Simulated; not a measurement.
# GaN (P6_3mc): Si_Ga, q = −1, part 2 of 2

How does the lattice of GaN (P6_3mc) respond to Si_Ga at charge −1, and which states lie at the filling edge? The model is a cell of 72 host atoms with 1 Ga taken out and 1 Si put in.

Plane-wave PAW DFT, r2SCAN; relaxation and single points of a defect supercell at fixed charge in a uniform background.

So far: The structure; Relaxation, r2SCAN.

## (3) Single point

Level of this step: plane-wave PAW DFT, r2SCAN; single point of a charged defect supercell on the structure relaxed with r2SCAN; PAW set soft_1.

The relaxed structure is kept and the sampling changed to a 2×2×2 shifted mesh. This run also reports how far each state near the gap is spread, and the spin density at the nuclei.

The sampling is now a 2×2×2 shifted mesh.

qm1_M2.point/input.yaml

```yaml
crystal:
  checkpoint: "../qm1_M2.relax.run"
  host: checkpoint
total_charge: -1
basis:
  ecutwfc: 500
  xc_grid: 2
hamiltonian:
  xc: r2scan
  pseudopotentials: { kind: paw, paw: { folder: soft_1 } }
kpoints:
  mp_grid: { grid: [2, 2, 2], shift: [0.5, 0.5, 0.5] }
magnetization:
  spin_polarized: true
  initial_magnetization: 2
  spin_locking: { lock_magnetization: hard }
scf:
  occupations: { method: fermi_dirac, width: 0.01 }
  max_iter: 80
output:
  forces: true
  eigenvalues: true
  charged_corrections:
    epsilon: [5.83, 5.83, 6.02]
    static_epsilon: [10.1, 10.1, 11.19]
    defect_position: [0.444444, 0.555556, 0.499553]
  eigenstates: { localisation: true }
  populations: true
  efg: {}
  band_densities: [{ bands: [v1, v1] }, { bands: [c1, c1] }]
  write_density: true
  write_potential: true
  volumetric_format: npy
  elf: true
checkpoint:
  read: "../qm1_M2.relax.run"
  write: "../qm1_M2.point.run"
  compress: false
  write_wavefunctions: false
  write_every: 100000
```

Started as:

```console
dft run input.yaml --threads 4 --pin off --max-ram 15073MiB --backend cpu --events-out ev --progress --plain --runs-dir out
```

Numbers of over 12 decimals in the logs are rounded to 6 here.

Log:

```text
[...]
crystal.checkpoint: the structure is that of <dir>, a `relax` run, at its step 8: its result, under r2scan at a charge of -1 e; 72 atoms read, 0 with a starting moment; crystal.structure_sha256 for this input is
[...]
Crystal: 72 atoms, lattice volume = 818.845 Å³
Basis set: ecut = 500 eV, 20899 PW (Γ), exchange–correlation on 144×144×160 points (8 copies of the dense FFT grid, shifted against one another)
Bands: 393, of which v1, the nominal top of the filled ones, is band 320 counted from 1 (319 counted from 0)
Symmetry: 1 space group operations
[...]
k-points: 4 of 8 (time reversal used)
[...]
Stability of the state it starts from, as read at its close in the collinear treatment: not read, because the mixer in use, unlike msr1, does not test its closes by its own steps (another_mixer); its run was given moments
Starting moments: Σ|m| = 2 μB on 72 of 72 sites; this step starts from the density that it was given
[...]
SCF iter  12: F=-147184.434673 eV  HF=-147184.434673 eV  |F-HF|=1.19e-9  |Δ(HF+E_count)|=   9.58e-9  Δρ=6.98e-7 (↑6.91e-7 ↓6.98e-7)  dr2=8.61e-9  dr2_τ=6.22e-11  dr2_m=3.64e-10  M=2.000 μB ∫|m|=2.163 μB  ethr=6.04e-12  ⟨swp⟩=6.0  Hψ=15106  notcnv=0
SCF 1 converged in 12 iterations: F = -147184.434673 eV  dr2 = 8.61e-9
[...]
this state was not tested for a lower state beside it, because the mixer in use, unlike msr1, does not test its closes by its own steps (another_mixer; see scf.mixing.algorithm and scf.lower_state_search)
SCF converged after 12 iterations
Magnetization: 2.0000 μB (321.0000 up, 319.0000 down)
Absolute magnetization: 2.0786 μB (∫|ρ↑−ρ↓|, with the PAW one-centre terms)
[...]
Per-site moments (μB) at R_I (Å): [(0.0025589, 0.801128), (0.00842276, 0.800261), (0.022271, 0.800261), [... 69 left out ...]
Free energy (F): -147184.434673 eV
[...]
Internal energy: -147184.434317 eV  (E = F + TS)
E sigma→0 (E₀):  -147184.434495 eV
Entropy (-TS):   -0.000356 eV (-0.005 meV/atom)
Fermi energy:    13.234394 (↑ 13.884667, ↓ 10.974325) eV
[...]
--- Forces (eV/Å), atoms counted from 1 ---
  atom   1  Ga    -0.02997018     0.01979473     0.01278322
  atom   2  Ga    -0.04304908    -0.02041081     0.00581350
  [... 6 atoms left out ...]
  atom   9  Ga     0.05112158    -0.00347578    -0.00708047
  [... 1 atom left out ...]
  atom  11  N     -0.09000451     0.08388646    -0.02430219
  [... 1 atom left out ...]
  atom  13  Ga     0.02311058    -0.06758621     0.04452592
  [... 19 atoms left out ...]
  atom  33  Ga    -0.02070840     0.01628543    -0.01508881
  atom  34  Si    -0.02006499     0.06560249    -0.06608218
  atom  35  N     -0.00704758    -0.03893842     0.04211332
  [... 4 atoms left out ...]
  atom  40  N     -0.01559417     0.07639072    -0.10182648
  atom  41  Ga     0.05350973    -0.07378191     0.04009149
  [... 1 atom left out ...]
  atom  43  N     -0.04154385     0.00840946    -0.10673069
  [... 1 atom left out ...]
  atom  45  Ga     0.03850834     0.05589219    -0.01009105
  [... 27 atoms left out ...]
  max |Σ_I F_I| component: 4.49e-3 eV/Å
--- PAW observables at the nuclei: V_zz in 10²¹ V/m², potentials from the cell's mean, atoms counted from 1 ---
  [... 16 lines on atoms farther from the defect left out ...]
  atom   9  Ga V_zz =    +3.871178   η = 0.0711   by run symmetry: allowed
            electrostatic potential = -4135.045483 V   contact ρ = 191346.795083 e/Å³   contact ρ_s (e/Å³): all electrons +1.530406, valence +1.507763
  [... 2 lines on atoms farther from the defect left out ...]
  atom  11  N  V_zz =    +0.631319   η = 0.1523   by run symmetry: allowed
[...]
atom  13  Ga V_zz =    +3.436719   η = 0.4665   by run symmetry: allowed
[...]
atom  33  Ga V_zz =    +4.179487   η = 0.0959   by run symmetry: allowed
[...]
atom  34  Si V_zz =    +0.206682   η = 0.5643   by run symmetry: allowed
[...]
atom  35  N  V_zz =    +0.515928   η = 0.2085   by run symmetry: allowed
[...]
atom  40  N  V_zz =    +0.884749   η = 0.1188   by run symmetry: allowed
[...]
atom  41  Ga V_zz =    +4.025540   η = 0.0662   by run symmetry: allowed
[...]
atom  43  N  V_zz =    +0.650015   η = 0.2601   by run symmetry: allowed
[...]
atom  45  Ga V_zz =    +3.410060   η = 0.4130   by run symmetry: allowed
[...]
F Makov-Payne    = n/a  (the rows are of the electrons' constant alone; dft place-levels tells what screens the charge)
[...]
--- Band table (eV; the first three rows and the last of 8) ---
[...]
[... further k-points left out ...]
--- Löwdin populations: 72 sites ---
  site symbol       q [e]    m [muB]
     0     Ga     12.1734     0.0153
     1     Ga     12.1944     0.0464
  [... 6 atoms left out ...]
     8     Ga     12.1851     0.0261
  [... 1 atom left out ...]
    10      N      5.8464     0.0568
  [... 1 atom left out ...]
    12     Ga     12.1790     0.0225
  [... 19 atoms left out ...]
    32     Ga     12.1779     0.0198
    33     Si      2.6445     0.0314
    34      N      5.8412     0.0370
  [... 4 atoms left out ...]
    39      N      5.8472     0.0330
    40     Ga     12.1861     0.0266
  [... 1 atom left out ...]
    42      N      5.8455     0.0516
  [... 1 atom left out ...]
    44     Ga     12.1806     0.0244
  [... 27 atoms left out ...]
  spilling = 0.001943 (of n_electrons = 640.000000)
--- Band densities, each state counted as filled ---
  window                                       electrons  max residual (eV)  cut levels
  bands: [v1, v1]                    1.000000 + 1.000000             1.3e-4           0
  bands: [c1, c1]                    1.000000 + 1.000000             1.4e-4           0
```

It took 6.9 min on 4 threads of Arm Neoverse V2, shared host; peak memory 8 GiB; 27 min of CPU time.

Reading the cycles: dr2 is the Hartree energy of the density residual (eV), the measure of convergence; HF is the Harris–Foulkes estimate of the energy, which meets the free energy F at convergence.

Under r2SCAN at a 2×2×2 shifted mesh the largest force component on this structure is 0.11 eV/Å, so it isn't at rest in these settings.

States next to the filling edge at the first k-point, on the run's own zero (eigenstates.tsv). The participation number counts the atoms that a state is spread over, of 72; bands count from 0.

```csv
spin,band,energy (eV),occupation,participation,largest share on,share
down,313,8.744,1.00,36.3,N15,0.06
down,314,8.809,1.00,45.1,N47,0.04
down,315,8.821,1.00,40.5,N39,0.05
down,316,8.885,1.00,42.3,N44,0.04
down,317,9.080,1.00,44.3,N51,0.04
down,318,9.135,1.00,43.3,N55,0.04
down,319,13.252,0.00,69.0,N27,0.02
down,320,13.974,0.00,57.4,Ga10,0.03
down,321,14.072,0.00,61.0,N60,0.03
down,322,14.252,0.00,63.5,Ga42,0.04
down,323,14.281,0.00,65.9,Ga58,0.03
up,315,8.769,1.00,40.4,N39,0.05
up,316,8.832,1.00,42.4,N44,0.04
up,317,9.027,1.00,44.3,N51,0.04
up,318,9.082,1.00,43.0,N55,0.04
up,319,13.137,1.00,68.4,N27,0.02
up,320,13.823,1.00,54.6,Ga10,0.04
up,321,13.983,0.00,61.1,N60,0.03
up,322,14.159,0.00,61.4,Ga42,0.04
up,323,14.186,0.00,62.2,Ga10,0.03
up,324,14.308,0.00,61.2,N27,0.03
up,325,14.588,0.00,58.4,Ga13,0.04
```

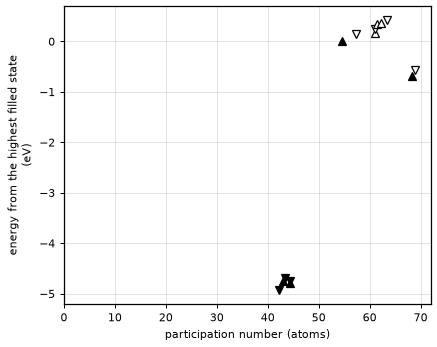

States next to the filling edge at the first k-point: energy against spread. Filled marks are occupied, open marks empty; triangles up and down are the spins.

Under r2SCAN at the first k-point of a 2×2×2 shifted mesh, the highest filled state is spin up, spread over 55 of 72 atoms, and the lowest empty one, 0.57 eV below it, is spin down, spread over 69 of 72 atoms.

Valence electrons by atom (Löwdin), nearest atoms first, with the excess over far atoms of the same element, which can also hold differences between inequivalent host sites (the log counts sites from 0):

```csv
atom,distance from the centre (Å),electrons,excess
Si34,0.02,2.644,-
N43,1.76,5.846,0.018
N11,1.77,5.846,0.019
N35,1.78,5.841,0.014
N40,1.79,5.847,0.020
Ga45,3.16,12.181,0.006
Ga13,3.16,12.179,0.004
Ga41,3.17,12.186,0.011
```

The largest moments in the atoms' spheres: N11 0.05, N43 0.04, N59 0.04, N51 0.04, N27 0.04, N35 0.03 μB.

Contact couplings A = (2/3) μ0 ge μB gN μN ρs / (2S h), for each element's most abundant magnetic isotope:

```csv
atom,isotope,distance from the centre (Å),contact spin density (e/Å³),A (MHz)
Ga10,69Ga,3.18,2.69,214.7
Ga2,69Ga,3.18,2.26,179.8
Ga66,69Ga,3.18,2.25,179.4
Ga42,69Ga,3.17,2.22,177.3
Ga58,69Ga,3.17,2.10,167.3
Ga26,69Ga,3.18,2.00,159.1
Ga46,69Ga,6.08,1.62,128.9
Ga41,69Ga,3.17,1.60,127.6
Ga45,69Ga,3.16,1.54,123.1
Ga9,69Ga,3.17,1.53,122.0
```

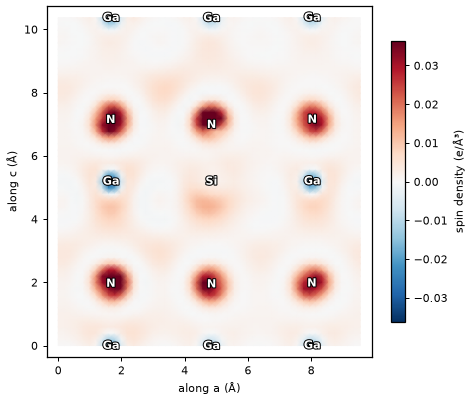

Spin density in the ac plane at fractional y = 0.556, through the centre, with atoms of Ga and N and Si within 0.45 Å of it.

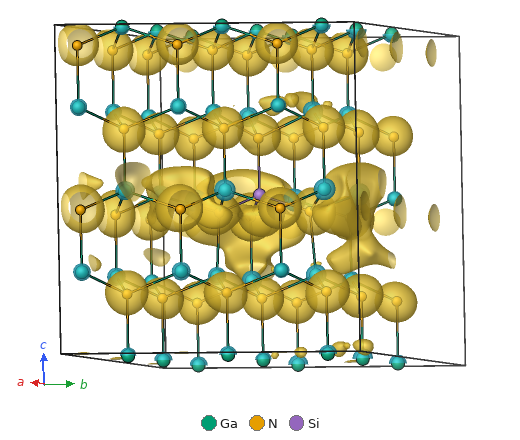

Surfaces of spin density = ±0.0059 e/Å³, which hold about 50 % of the integral of its size. The two colours are the two signs.

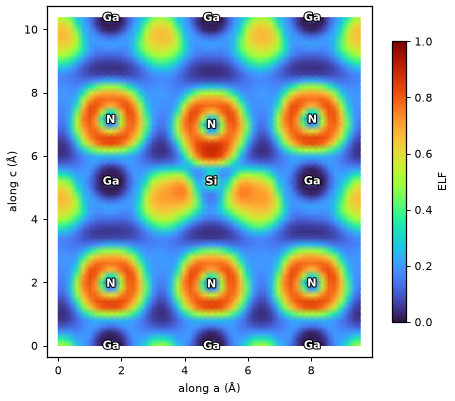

ELF in the ac plane at fractional y = 0.556, through the centre, with atoms of Ga and N and Si within 0.45 Å of it. It is the smooth field of the valence electrons, not physical close to the nuclei.

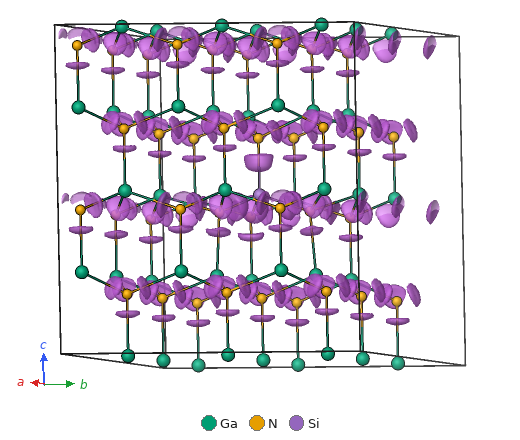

Surface of ELF = 0.82.

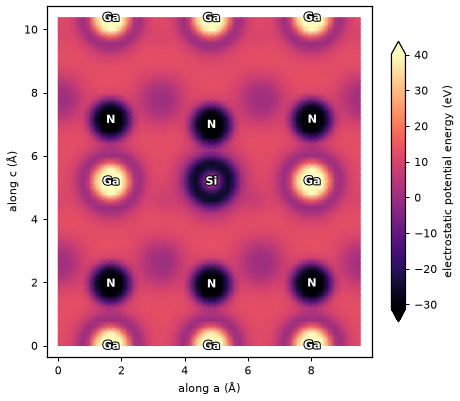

Electrostatic potential energy in the ac plane at fractional y = 0.556, through the centre, with atoms of Ga and N and Si within 0.45 Å of it. With pseudopotentials it is smooth inside the atoms' cores, unlike the true potential.

## (4) Summary of results

```json
{
  "charge": "−1",
  "total moment": "2.00 μB, locked in the input",
  "energy over the lowest state of this charge, uncorrected": "0.97 eV",
  "energy gained in the first finished relaxation of this state as set up": "2.68 eV, from the randomly displaced start",
  "largest displacement from the ideal sites": "0.18 Å",
  "neighbours of Si34": "N 1.77, N 1.77, N 1.77, N 1.79, Ga 3.16, Ga 3.16, Ga 3.16, Ga 3.16, Ga 3.16, Ga 3.17, Ga 3.17, Ga 3.18, Ga 3.18, Ga 3.18 Å",
  "move of Si34 off its site": "0.01 Å",
  "highest filled state at the first k-point": "spin up, spread over 55 of 72 atoms",
  "lowest empty state at the first k-point": "0.57 eV below it, spin down, spread over 69 of 72 atoms"
}
```

At charge −1 the cell relaxes by 2.68 eV from its start (a figure that depends in part on that start) in its first finished relaxation; after the last one (r2SCAN) atoms stand up to 0.18 Å from the ideal sites; at the first k-point the highest filled state is spread over 55 of 72 atoms and the lowest empty one lies 0.57 eV below it. Another run of this charge, with another spin or start, lies 0.97 eV lower under r2SCAN at a 2×2×2 shifted mesh, so this is not the ground state. The energy fell by 2.677 eV from the randomly displaced start; against the sites as typed, N43 ends farthest off, by 0.18 Å, once the mean shift is taken out. Under r2SCAN the spin or a carrier reads as spread out; as far as it is, those hyperfine couplings shrink as the cell grows and aren't those of a centre alone. What this leaves open: r2SCAN makes the gap too small and tends to spread out bound carriers; force components of up to 0.11 eV/Å remain in a run at the final settings.

[Logs are printed without paths, hosts, clocks, repeated set-up lines and the standing remarks that a program may print on its own settings, such as how far it seeks lower states.]

[Hosts, paths, dates, database ids (printed as entryN), source tags and the programs' standing remarks are cut or masked in the printed files.]

[A defect's name tells the site on which it was built; relaxed atoms can leave that site.]

[For some hosts the program warned that the k-mesh of the response run may be too coarse for force constants and the static dielectric constant; such warnings are not shown here.]
